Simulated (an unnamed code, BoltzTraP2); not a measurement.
**Carriers in MoS2**

Wanted: the gap, valleys, effective masses and constant-relaxation-time transport of MoS2.

Main program and level: unnamed code; DFT PBEsol, scalar-relativistic, plane waves, PAW.

**1. The starting structure**

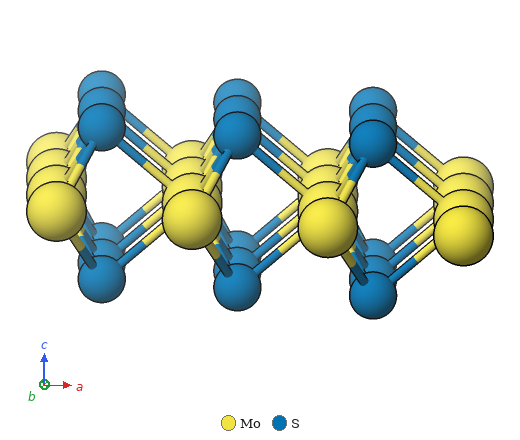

The cell as given, nearly edge on (molybdenum yellow, sulfur blue). 3×3×1 cells are drawn. Bonds to atoms that aren't drawn are left out. Some periodic images of atoms are drawn too.

**2. A first look on a coarse mesh**

A cheap first run: it tells metal from semiconductor and sets the mesh and the occupations of what follows.

input.yaml

```yaml
crystal:
  lattice:
    - [3.184126, 0.0, 0.0]
    - [-1.592063, 2.757534, 0.0]
    - [0.0, 0.0, 17.3346]
  atoms:
    - { symbol: Mo, position: [0.0, 0.0, 0.0] }
    - { symbol: S, position: [0.333333, 0.666667, 0.089493] }
    - { symbol: S, position: [0.333333, 0.666667, 0.910507] }
kpoints:
  mp_grid: { grid: [6, 6, 1] }
hamiltonian:
  xc: pbesol
scf:
  occupations: { method: gaussian, width: 0.1 }
output:
  forces: true
  stress: true
  eigenvalues: true
```

Started as:

```sh
$ dft run input.yaml --threads 2 --pin off --max-ram 5120MiB --backend cpu --events-out ev --progress --plain --runs-dir out
```

Numbers of over 12 decimals in the logs are rounded to 6 here.

The log of the run:

```text
Warning: the atoms were moved onto the symmetric positions of the space group found under crystal.symmetry.tolerance 1.0e-5 (fractional; no operation is sought that the atoms, as they stand in a round, miss by more than twice it, and no atom is moved by as much as it), and the run uses the moved positions. Before a round's move an operation carried an atom to 2.12e-6 Å from where it should land, the largest such dist [...]
Engine: dft, aarch64-unknown-linux-gnu
Pseudopotentials: kind: paw
Pseudopotential: Mo, paw, valence charge 14, recommended cutoff 420 eV (normal), Mo.paw
Pseudopotential: S, paw, valence charge 6, recommended cutoff 420 eV (normal), S.paw
Functional definition: PBEsol
  exchange = pbesol_x
  correlation = pbesol_c
Crystal: 3 atoms, lattice volume = 152.204 Å³
Basis set: ecut = 420 eV, 3021 PW (Γ), exchange–correlation on 48×48×240 points (8 copies of the dense FFT grid, shifted against one another)
Bands: 17, of which v1, the nominal top of the filled ones, is band 13 counted from 1 (12 counted from 0)
Symmetry: 12 space group operations
Space group: P-6m2 (ITA 187), of the structure as read, at distance tolerance 5.3e-5 Å
k-points: 7 of 36 (time reversal used)
Non-local potential: Mo, projectors of the file, l = 0: 3, l = 1: 2, l = 2: 2, l = 3: 1
Non-local potential: S, projectors of the file, l = 0: 2, l = 1: 2, l = 2: 2
PAW form: soft (Blöchl's): semilocal exchange-correlation on the pseudo side does not see the compensation charge
PAW frozen core: Mo, regenerated for the run's functional, and the local potential with it (the file was generated under x = pbe(κ = 0.804, μ = 0.219515), c = pbe(β = 0.066725))
PAW frozen core: S, regenerated for the run's functional, and the local potential with it (the file was generated under x = pbe(κ = 0.804, μ = 0.219515), c = pbe(β = 0.066725))
PAW one-centre angular grid: Mo, 590 points (default); XC on 64 Gauss nodes
PAW one-centre angular grid: S, 110 points (default); XC on 64 Gauss nodes
Initial density: superposition of atomic densities (neutral atoms: chi_scale 0, normalization atom), corrected by the library's trained network
Initial wavefunctions: pseudopotential atomic-orbital guess
Functional: x = pbesol(κ = 0.804, μ = 0.123457), c = pbesol(β = 0.046)
SCF iter   1: F=—  HF=-6670.118233 eV  |F-HF|=—  |Δ(HF+E_count)|=         —  Δρ=4.25e-3  dr2=3.27e-2  ethr=1.77e-3  ⟨swp⟩=9.1  Hψ=845  notcnv=0
preconditioner: auto → none  [insulator: Δε(μ)=1.546 eV  Ē_g=8.043 eV  σ=0.100 eV  W_gap=1.00  n_scr=10 (ndim 8)  ℏωp=12.8 eV  f_vac=0.618  D(μ)=0.00/eV (n_scr^D=0)  ε∞_Penn≈3.5]
SCF iter   2: F=—  HF=-6670.136717 eV  |F-HF|=—  |Δ(HF+E_count)|=   1.85e-2  Δρ=5.26e-3  dr2=1.23e-1  ethr=1.26e-4  ⟨swp⟩=2.4  Hψ=278  notcnv=0
SCF iter   3: F=—  HF=-6670.121158 eV  |F-HF|=—  |Δ(HF+E_count)|=   1.56e-2  Δρ=1.77e-3  dr2=6.46e-3  ethr=1.26e-4  ⟨swp⟩=2.0  Hψ=194  notcnv=0
SCF iter   4: F=—  HF=-6670.122004 eV  |F-HF|=—  |Δ(HF+E_count)|=   8.46e-4  Δρ=4.90e-4  dr2=1.38e-4  ethr=2.49e-5  ⟨swp⟩=2.1  Hψ=171  notcnv=0
SCF iter   5: F=—  HF=-6670.122167 eV  |F-HF|=—  |Δ(HF+E_count)|=   1.64e-4  Δρ=7.27e-5  dr2=9.72e-6  ethr=5.29e-7  ⟨swp⟩=2.4  Hψ=204  notcnv=0
SCF iter   6: F=—  HF=-6670.122107 eV  |F-HF|=—  |Δ(HF+E_count)|=   6.06e-5  Δρ=1.31e-5  dr2=1.34e-7  ethr=3.74e-8  ⟨swp⟩=2.3  Hψ=187  notcnv=0
SCF iter   7: F=-6670.122107 eV  HF=-6670.122107 eV  |F-HF|=2.82e-8  |Δ(HF+E_count)|=   1.23e-7  Δρ=3.20e-6  dr2=5.27e-9  ethr=3.85e-10  ⟨swp⟩=7.9  Hψ=646  notcnv=0
SCF 1 converged in 7 iterations: F = -6670.122107 eV  dr2 = 5.27e-9
  greatest PAW one-centre occupation: 0.999 electrons in one spin orbital (limit 2), on the Mo atom at site 0 (counted from 0), in its partial waves of l = 0
SCF converged after 7 iterations
Free energy (F): -6670.122107 eV
Harris-Foulkes:  -6670.122107 eV  (|F-HF|=2.82e-8)
Internal energy: -6670.122107 eV  (E = F + TS)
E sigma→0 (E₀):  -6670.122107 eV
Fermi energy:    0.525250 eV
--- Per-component energies (eV) ---
  E_band       = -429.212951
  E_kinetic    = 654.694675
  E_local      = -13068.277662  (includes V_loc(G=0)·N_el)
  E_nonlocal   = 201.278107
  E_hartree    = 6170.605844
  E_xc         = -374.915924
  E_vxc        = -403.530060  (∫ρ·V_xc dr)
  E_paw        = -4311.800413  (= ΣΔE_a)
  E_vpaw       = -154.592074  (= ΣTr[D̂ρ^β])
  E_aug_tail   = 0.000036  (compensation charges beyond the density's cutoff)
  E_ewald      = 4057.960032
  E_core_change = 0.333198  (= ΣΔE_core)
  E_smearing   = -0.000000  (= −TS)
  E_closure    = -0.000000  (closes the sum)
  Σ components = -6670.122107   (vs F -6670.122107, Δ=0.00e0)
--- Forces (eV/Å), atoms counted from 1 ---
  atom   1  Mo    -0.00000000    -0.00000000    -0.00000000
  atom   2  S     -0.00000000    -0.00000000    -0.14334745
  atom   3  S     -0.00000000    -0.00000000     0.14334745
  max |Σ_I F_I| component: 1.62e-16 eV/Å
--- Stress (GPa, compression-positive) ---
       -1.488432      -0.000000      -0.000000
       -0.000000      -1.488432       0.000000
       -0.000000       0.000000      -0.468121
  P = ⅓ Tr σ = -1.1483 GPa (-11.483 kbar)
--- Band table (eV; the first three rows and the last of 7) ---
  k-point 0: bands = [... 9 lower, -2.0319, -1.8501, -1.8501, -0.2641, 2.4625, 2.4625, 2.7560, 2.7560]
  k-point 1: bands = [... 9 lower, -2.5673, -2.3994, -1.3505, -0.5679, 2.0385, 2.2645, 2.3581, 3.0686]
  k-point 2: bands = [... 9 lower, -3.1953, -1.8777, -1.7077, -1.2840, 1.9186, 2.0602, 3.0901, 3.8297]
  k-point 6: bands = [... 9 lower, -3.8625, -3.1772, -2.4036, -0.3380, 1.3189, 2.7841, 3.2765, 4.5866]
```

Run time: 1.3 s. Hardware: 2 threads of Arm Neoverse V2, shared host; peak memory 0.33 GiB; 2 s of CPU time.

In the SCF lines HF is the Harris–Foulkes energy and dr2 the Hartree energy of the density residual, in eV; the loop may stop once dr2 is under the threshold and the program's other checks hold. Hψ counts applications of the Hamiltonian.

A gap read on the k-mesh alone can miss the band edges.

This step gave:

| Item | Value |
| --- | --- |
| free energy | -6670.1221 eV |
| pressure | -1.148 GPa |
| energy per atom | -2223.3740 eV |
| volume per atom | 50.73 Å³ |
| VBM k | 0, 0, 0 |
| CBM k | 0.3333, 0.3333, 0 |
| gap on the ground-state mesh | 1.583 eV |
| direct gap on the ground-state mesh | 1.657 eV |

Force by atom:

| atom | x (eV/Å) | y (eV/Å) | z (eV/Å) | size |
| --- | --- | --- | --- | --- |
| Mo1 | 0.000 | 0.000 | 0.000 | 0.000 |
| S2 | 0.000 | 0.000 | -0.143 | 0.143 |
| S3 | 0.000 | 0.000 | 0.143 | 0.143 |

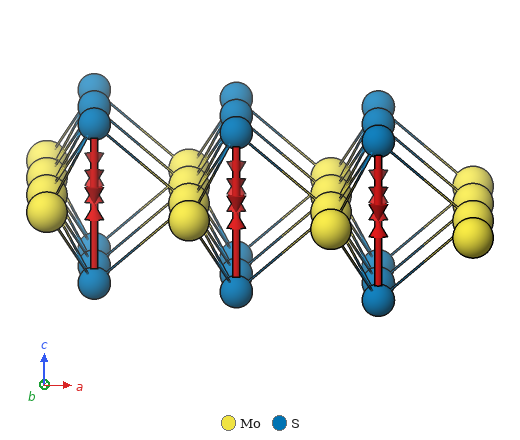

Force as arrows, the longest 0.143 eV/Å. Bonds to atoms that aren't drawn are left out. 3×3×1 cells are drawn. Some periodic images of atoms are drawn too.

The cell starts stretched (-1.1 GPa), and the mesh shows a gap of 1.58 eV.

**3. Relaxation**

Gaps and masses hang on the geometry, which is therefore relaxed at this level first.

input.yaml, the sections that differ from step 2:

```yaml
kpoints:
  mp_grid: { grid: [12, 12, 2] }
scf:
  occupations: { method: gaussian, width: 0.02 }
relax:
  adjacent_minimum: "off"
  f_tol: 0.005
  max_steps: 80
  cell: { stress_tol: 0.05 }
# crystal, hamiltonian, output: as in step 2
```

The log of the run:

```text
[...]
Crystal: 3 atoms, lattice volume = 152.204 Å³
Basis set: ecut = 420 eV, 3021 PW (Γ), exchange–correlation on 48×48×240 points (8 copies of the dense FFT grid, shifted against one another)
Bands: 17, of which v1, the nominal top of the filled ones, is band 13 counted from 1 (12 counted from 0)
Symmetry: 12 space group operations
[...]
k-points: 38 of 288 (time reversal used)
[...]
SCF iter   1: F=—  HF=-6670.120813 eV  |F-HF|=—  |Δ(HF+E_count)|=         —  Δρ=4.26e-3  dr2=3.34e-2  ethr=1.77e-3  ⟨swp⟩=10.0  Hψ=4666  notcnv=0
[...]
SCF iter   7: F=-6670.123580 eV  HF=-6670.123580 eV  |F-HF|=1.48e-8  |Δ(HF+E_count)|=   1.07e-7  Δρ=2.10e-6  dr2=3.88e-9  ethr=3.85e-10  ⟨swp⟩=7.6  Hψ=3370  notcnv=0
SCF 1 converged in 7 iterations: F = -6670.123580 eV  dr2 = 3.88e-9
[...]
relax step   1: F+E_penalty+E_count = -6670.12358035 eV  Δ(F+E_penalty+E_count) = +0.000e0 eV  max|allowed force component| = 1.482e-1 eV/Å  Δτ_max = 0.0000 Å  P = -1.153 GPa  Ω = 152.204 Å³  (7 SCF iters, dr2 threshold 1.00e-7 eV, accepted)
Crystal: 3 atoms, lattice volume = 145.623 Å³
Basis set: ecut = 420 eV, 2829 PW (Γ), exchange–correlation on 48×48×240 points (8 copies of the dense FFT grid, shifted against one another)
[...]
iter 1 solved again at ethr=4.56e-5 eV; its pass at ethr=3.10e-3 eV (dr2=1.19e-2 eV) is discarded
[...]
SCF iter   6: F=-6670.134062 eV  HF=-6670.134062 eV  |F-HF|=3.36e-8  |Δ(HF+E_count)|=   3.56e-7  Δρ=2.11e-5  dr2=2.65e-7  ethr=1.15e-9  ⟨swp⟩=6.3  Hψ=3856  notcnv=0
SCF 2 converged in 6 iterations: F = -6670.134062 eV  dr2 = 2.65e-7
relax step   2: F+E_penalty+E_count = -6670.13406170 eV  Δ(F+E_penalty+E_count) = -1.048e-2 eV  max|allowed force component| = 1.770e-1 eV/Å  Δτ_max = 0.0251 Å  P = +0.234 GPa  Ω = 145.623 Å³  energy of the carried Pulay correction = +1.828e-4 eV  (6 SCF iters, dr2 threshold 3.00e-7 eV, accepted)
Crystal: 3 atoms, lattice volume = 148.179 Å³
Basis set: ecut = 420 eV, 2865 PW (Γ), exchange–correlation on 48×48×240 points (8 copies of the dense FFT grid, shifted against one another)
[...]
SCF iter   6: F=-6670.142277 eV  HF=-6670.142277 eV  |F-HF|=3.30e-8  |Δ(HF+E_count)|=   3.99e-7  Δρ=9.65e-6  dr2=6.35e-8  ethr=1.15e-9  ⟨swp⟩=7.9  Hψ=3546  notcnv=0
SCF 3 converged in 6 iterations: F = -6670.142277 eV  dr2 = 6.35e-8
relax step   3: F+E_penalty+E_count = -6670.14227693 eV  Δ(F+E_penalty+E_count) = -8.215e-3 eV  max|allowed force component| = 8.491e-4 eV/Å  Δτ_max = 0.0185 Å  P = -0.023 GPa  Ω = 148.179 Å³  energy of the carried Pulay correction = +1.109e-4 eV  (6 SCF iters, dr2 threshold 3.00e-7 eV, accepted)
[...]
SCF iter   6: F=-6670.142165 eV  HF=-6670.142165 eV  |F-HF|=2.73e-12  |Δ(HF+E_count)|=  1.08e-10  Δρ=5.23e-8  dr2=1.85e-12  ethr=1.00e-12  ⟨swp⟩=8.7  Hψ=3914  notcnv=0
SCF 4 converged in 6 iterations: F = -6670.142165 eV  dr2 = 1.85e-12
relax step   4: F+E_penalty+E_count = -6670.14216546 eV  Δ(F+E_penalty+E_count) = +1.115e-4 eV  max|allowed force component| = 8.502e-4 eV/Å  Δτ_max = 0.0000 Å  P = -0.023 GPa  Ω = 148.179 Å³  stress off target by 3.25e-2 GPa  SCF on the basis re-selected at this cell (its energy is not comparable with the rows above)  (6 SCF iters)
basis re-selected at this cell: Δ(F+E_penalty+E_count) = +1.115e-4 eV, ΔP = +0.000 GPa vs the last step (what re-selecting the basis moved, of the pressure what is left beyond the Pulay correction that the steps carried, after the strain that the cell walked since its last selection, with what the two solves' SCF thresholds leave and, on support functions, any second-order correction that the steps lacked; it is no m [...]
SCF converged after 6 iterations
Free energy (F): -6670.142165 eV
[...]
Internal energy: -6670.142165 eV  (E = F + TS)
E sigma→0 (E₀):  -6670.142165 eV
Fermi energy:    0.750974 eV
[...]
--- Forces (eV/Å), atoms counted from 1 ---
  atom   1  Mo     0.00000000     0.00000000     0.00000000
  atom   2  S     -0.00000000     0.00000000    -0.00085022
  atom   3  S     -0.00000000     0.00000000     0.00085022
  max |Σ_I F_I| component: 6.01e-17 eV/Å
--- Stress (GPa, compression-positive) ---
       -0.032527      -0.000000      -0.000000
       -0.000000      -0.032527       0.000000
       -0.000000       0.000000      -0.002803
  P = ⅓ Tr σ = -0.0226 GPa (-0.226 kbar)
--- Band table (eV; the first three rows and the last of 38) ---
  k-point 0: bands = [... 9 lower, -1.9937, -1.6105, -1.6105, -0.2182, 2.7446, 2.7446, 3.0220, 3.0220]
  k-point 1: bands = [... 9 lower, -1.9938, -1.6105, -1.6105, -0.2182, 2.7446, 2.7446, 3.0220, 3.0220]
  k-point 2: bands = [... 9 lower, -2.4724, -1.7832, -1.2965, -0.2615, 2.5974, 2.7107, 2.8966, 2.9342]
  k-point 37: bands = [... 9 lower, -3.7120, -3.0931, -2.3228, -0.1504, 1.6523, 2.9079, 3.5631, 4.9750]
--- Relaxed structure (3 steps of the walk, 3 accepted, 1 SCFs on fresh bases) ---
  F+E_penalty+E_count = -6670.14216546 eV   max|allowed force component| = 8.502e-4 eV/Å   (the final SCF, on the basis selected at the relaxed cell)
  cell:  # Å, volume = 148.1789 Å³
    - [3.141500, -2.366199660578884e-18, 7.795384079360881e-19]
    - [-1.570750, 2.720619, -3.8976920396804336e-19]
    - [4.2438604810530905e-18, 0, 17.337305]
  atoms:
    - { symbol: Mo, position: [3.700745180069162e-17, 3.289547741868642e-17, 0] }
    - { symbol: S, position: [0.333333, 0.666667, 0.089869] }
    - { symbol: S, position: [0.333333, 0.666667, 0.910131] }
```

It took 15 s on 2 threads; peak memory 0.42 GiB.

The steps of the relaxation:

| step | energy less that of the first step (eV) | largest force component (eV/Å) | pressure (GPa) | volume (Å³) |
| --- | --- | --- | --- | --- |
| 1 | 0.0000 | 0.1482 | -1.15 | 152.20 |
| 2 | -0.0105 | 0.1770 | 0.23 | 145.62 |
| 3 | -0.0187 | 0.0008 | -0.02 | 148.18 |
| 4* | -0.0186 | 0.0008 | -0.02 | 148.18 |

Relaxation steps marked * repeat the geometry before them on a plane-wave basis chosen anew for their cell, so energy and pressure can jump there.

Forces are held to the 12 operations that the run works with; a distortion that breaks them can't arise in this run.

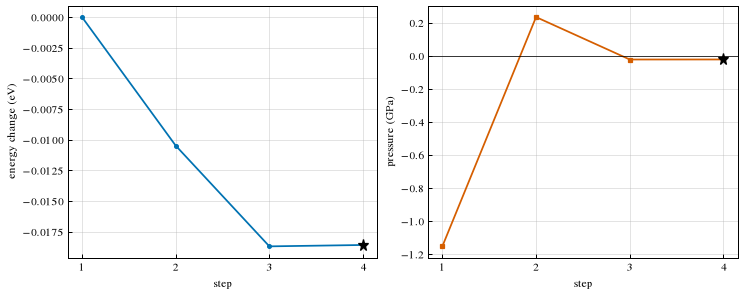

Energy and pressure along the relaxation. Stars mark steps on a basis chosen anew.

```csv
"conventional cell, symmetrised",before,after,change
a (Å),3.184,3.142,-1.3 %
b (Å),3.184,3.142,-1.3 %
```

Final coordinates:

```
Mo S
1.0
     3.14150    0.00000    0.00000
    -1.57075    2.72062    0.00000
     0.00000    0.00000   17.33731
Mo S
1 2
Direct
  0.00000 0.00000 0.00000
  0.33333 0.66667 0.08987
  0.33333 0.66667 0.91013
```

This step gave:

```yaml
free_energy: -6670.1422 eV
pressure: -0.02262 GPa
energy_per_atom: -2223.3807 eV
volume_per_atom: 49.39 Å³
vbm_k: 0.3333, 0.3333, 0
gap_on_the_ground_state_mesh: 1.803 eV
direct_gap_on_the_ground_state_mesh: 1.803 eV
```

The relaxation ends with a largest force component of 8.5e-4 eV/Å.

**4. Tight relaxation**

The runs that follow take small differences, which need a base closer to rest than an ordinary relaxation gives.

input.yaml, the sections that differ from step 3:

```yaml
crystal:
  lattice:
    - [3.1415003336, 0.0, 0.0]
    - [-1.5707501668, 2.7206190949, 0.0]
    - [0.0, 0.0, 17.3373052504]
  atoms:
    - { symbol: Mo, position: [0.0, 0.0, 0.0] }
    - { symbol: S, position: [0.3333333333, 0.6666666667, 0.0898690494] }
    - { symbol: S, position: [0.3333333333, 0.6666666667, 0.9101309506] }
scf:
  occupations: { method: fixed }
relax:
  adjacent_minimum: "off"
  f_tol: 0.001
  max_steps: 60
  cell: { stress_tol: 0.01 }
# kpoints, hamiltonian, output: as in step 3
```

The log of the run:

```text
[...]
Crystal: 3 atoms, lattice volume = 148.179 Å³
Basis set: ecut = 420 eV, 2865 PW (Γ), exchange–correlation on 48×48×240 points (8 copies of the dense FFT grid, shifted against one another)
Bands: 17, of which v1, the nominal top of the filled ones, is band 13 counted from 1 (12 counted from 0)
Symmetry: 12 space group operations
[...]
--- Relaxed structure (3 steps of the walk, 3 accepted, 1 SCFs on fresh bases) ---
[...]
cell:  # Å, volume = 148.0868 Å³
    - [3.140516, 0, 0]
    - [-1.570258, 2.719766, 0]
    - [0, 0, 17.337393]
  atoms:
    - { symbol: Mo, position: [0, -2.878355989888599e-17, 0] }
    - { symbol: S, position: [0.333333, 0.666667, 0.089886] }
    - { symbol: S, position: [0.333333, 0.666667, 0.910114] }
[key lines of the parts left out:]
SCF converged after 6 iterations
Free energy (F): -6670.142175 eV
Fermi energy:    -0.145705 eV
P = ⅓ Tr σ = -0.0001 GPa (-0.001 kbar)
```

Run time: 14 s. Hardware: 2 threads; peak memory 0.41 GiB.

Little changed from the start: no atom moved by 0.005 Å and no cell edge by 0.1 %.

Numbers from this step:

- pressure: -8.66e-5 GPa
- volume per atom: 49.36 Å³
- gap on the ground-state mesh: 1.806 eV
- direct gap on the ground-state mesh: 1.806 eV

(Part 1 of 4 ends here.)

[Launcher and loader lines and one remark on files are left out of these logs.]

[Logs are printed without paths, hosts, clocks, repeated set-up lines and the standing remarks that a program may print on its own settings, such as how far it seeks lower states.]

[Hosts, paths, dates, database ids (printed as entryN), source tags and the programs' standing remarks are cut or masked in the printed files.]
